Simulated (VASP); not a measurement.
# TiC (Khamrabaevite): pressure against volume, fitted and tested on a withheld row

System: TiC (Khamrabaevite), 1 Ti and 1 C in the cell, space group Fm-3m. From the study “TiC (Khamrabaevite): structure and properties in VASP”.

Method: PBEsol; plane waves and PAW (Ti_sv, C) (VASP 6.6.1). Settings shared by all rows: PAW datasets (Ti_sv, C), PAW release PBE 64, 8×8×8 k-mesh, ENCUT 520 eV, ISMEAR 0, SIGMA 0.05 eV. The k-sampling is coarse for a metal, so the Fermi level, pressures and the shape of the cell carry errors. No search among competing phases was made, and a listed structure need not be the one stable at ambient conditions. All values are for a static lattice at zero temperature.

Each row is one run; the cell is scaled evenly and the fractional positions agree within 0.0002.

Results; the value marked ? is withheld:

| volume (Å³/atom) | pressure (GPa) |
| --- | --- |
| 9.3091 | 18.54 |
| 9.5072 | 11.70 |
| 9.7053 | 5.53 |
| 9.9033 | -0.06 |
| 10.101 | -5.15 |
| 10.299 | -9.66 |
| 10.498 | ? |

**Question.** Fit the rows given and predict the pressure at volume = 10.498 Å³/atom.

**Law.** The bulk modulus is B = −dP/d ln V, and it changes with volume, so the pressure is fitted as a parabola in u = ln(V/9.9033). In symbols, P = c0 + c1 u + c2 u², with pressure in GPa.

**Fit.** Least squares on 6 rows gives c0 = -0.081726, c1 = -266.399 and c2 = 556.373.

```csv
volume (Å³/atom),u,computed,fit,computed − fit
9.3091,-0.061876,18.54,18.532,0.008
9.5072,-0.040819,11.70,11.719,-0.019
9.7053,-0.020196,5.53,5.525,0.005
9.9033,0,-0.06,-0.082,0.022
10.101,0.019766,-5.15,-5.130,-0.020
10.299,0.039179,-9.66,-9.665,0.005
```

At V = 9.9033, where u = 0, the slope gives B = −dP/d ln V = 266 GPa. The fit crosses zero pressure at u = -3.1e-4, V = 9.9 Å³/atom.

**Prediction.** At volume = 10.498 Å³/atom, u = 0.058317, so the law predicts -13.725 GPa. The computed value is -13.85 GPa, 0.125 below the prediction (0.9 % of it). The row lies beyond the fitted rows, so this is an extrapolation. The miss is 8.3 times the rms residual of the fit, 0.015.

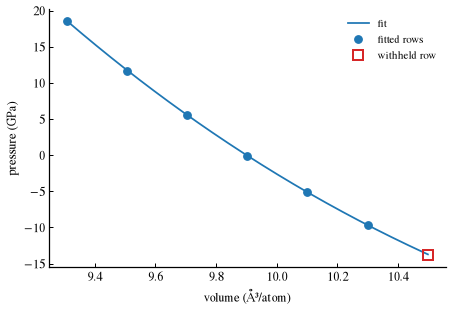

The rows, the fitted law and the withheld row.

Wall times in the study that this comes from, which may hold more runs than are used here (VASP, SCF, PBEsol, TiC, 2 atoms, k-mesh 8×8×8, cutoff 520 eV): 6 runs, 5.6 to 6 s each, on 2 MPI ranks of AMD EPYC 7R43 (Zen 3), shared host.

[Lines on the potential files, build, host, timing and source positions are cut from VASP's logs without a mark.]

[Logs are printed without paths, hosts, clocks, repeated set-up lines and the standing remarks that a program may print on its own settings, such as how far it seeks lower states.]

[Hosts, paths, dates, database ids (printed as entryN), source tags and the programs' standing remarks are cut or masked in the printed files.]

[A measured line is paired with the nearest computed mode of its activity, which favours agreement.]

[In band tables of VASP the shares of atoms and orbitals are scaled to a sum of 1 inside the atoms' spheres.]
